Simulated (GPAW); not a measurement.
# The band structure of RbH

RbH (space group Fm3̄m, No. 225), a = 6.037 Å. The plot shows bands computed with LDA in GPAW (a plane-wave cutoff of 600 eV). Dots are the computed points. Zero is the top of the valence band.

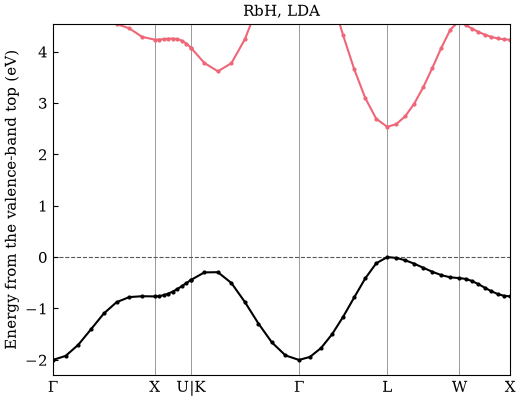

Both band edges lie at L on this path. The gap is 2.54 eV and direct on this path, to within 0.01 eV. The uppermost valence band stands alone and spans 2.0 eV. LDA as a rule gives too small a gap, so the measured one is probably larger.

Measured cost of this study's runs, whether or not they are used above (GPAW, LDA, RbH, 2 atoms, cutoff 600 eV), all on 4 MPI ranks of Arm Neoverse V2, shared host:

| run | k-mesh | wall time |
| --- | --- | --- |
| SCF | 8×8×8 | 4.6 s |
| bands | – | 5.1 s |

Each time is that of one step. Some steps read the files of earlier runs, which need not all be listed here.
